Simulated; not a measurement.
# PtTe₂: phonon dispersion

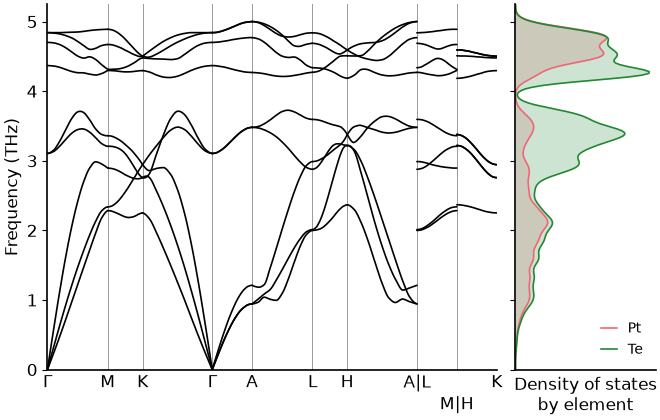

Moncheite (PtTe₂) in the trigonal space group P3̄m1, a = 4.092 Å and c = 5.353 Å. The phonons were computed with PBE from force constants that density-functional perturbation theory gave on 3 × 3 × 2 wavevectors, at the computed lattice constants. The density of states beside it is slightly smoothed.

The highest frequency on these lines is 5.00 THz, at A. A gap from 3.73 to 4.19 THz parts the lower 5 branches from the upper 4 on these lines. Half of the modes lie below 3.57 THz. Next to Γ, towards M, the slopes of the three acoustic branches are 1.6, 2.2 and 4.0 km/s; these are the speeds of sound in that direction.

Its layers are held together partly by dispersion forces, which PBE leaves out, so spacings and soft modes between them are uncertain.

Measured cost: 7.2 min on 4 threads of Intel Xeon 6975P-C (Granite Rapids), shared host (DFPT phonons and electron-phonon coupling, PBE, Te2Pt, 3 atoms, k-mesh 9×9×6, cutoff 420 eV, q-mesh 3×3×2, dense mesh 12×12×8).
